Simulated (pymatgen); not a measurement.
# Reading strain from powder lines: CsSrI₃

CsSrI₃, monoclinic, space group Cm (No. 8), with a = 9.154 Å, b = 9.152 Å, c = 6.465 Å and β = 90.1° (computed by DFT). Kinematic patterns for Cu Kα₁ radiation (1.5406 Å), computed for this cell and for copies with all axes scaled by −1.0 % and +0.5 %.

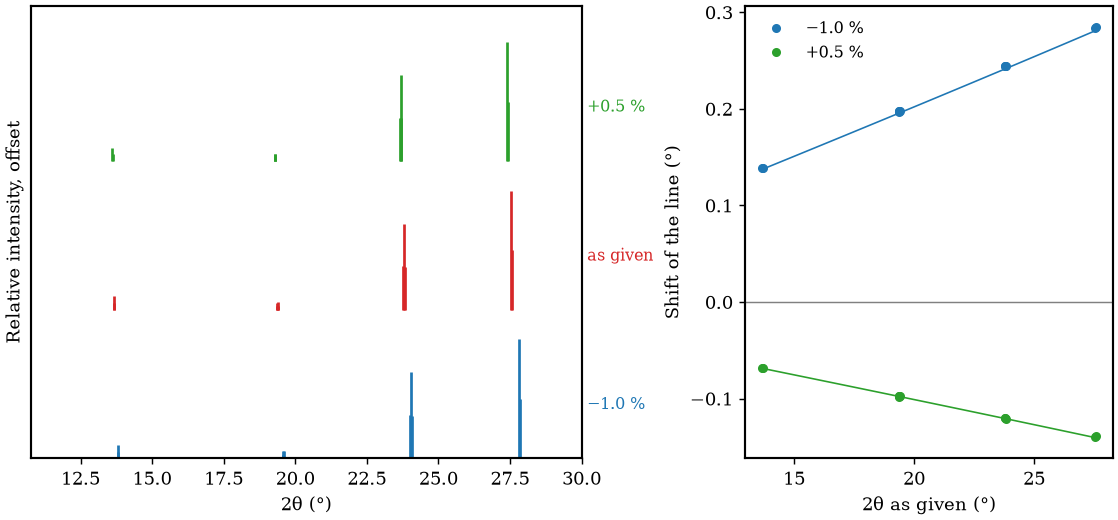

When every axis shrinks by 1.0 %, (110) at 13.67° moves by 0.14° and (002) at 27.57° by 0.29°. Differentiating Bragg's law gives Δ(2θ) = −2 tan θ · Δd/d (the curves on the right), so the same strain shifts lines at high angles most. That's why lattice constants are best taken from them. The run says nothing on whether this crystal structure is the stable one.

What the underlying runs cost (pymatgen, X-ray powder pattern, CsSrI3): 3 runs, 1.4 s each, on 1 thread of Arm Neoverse V1, shared host.
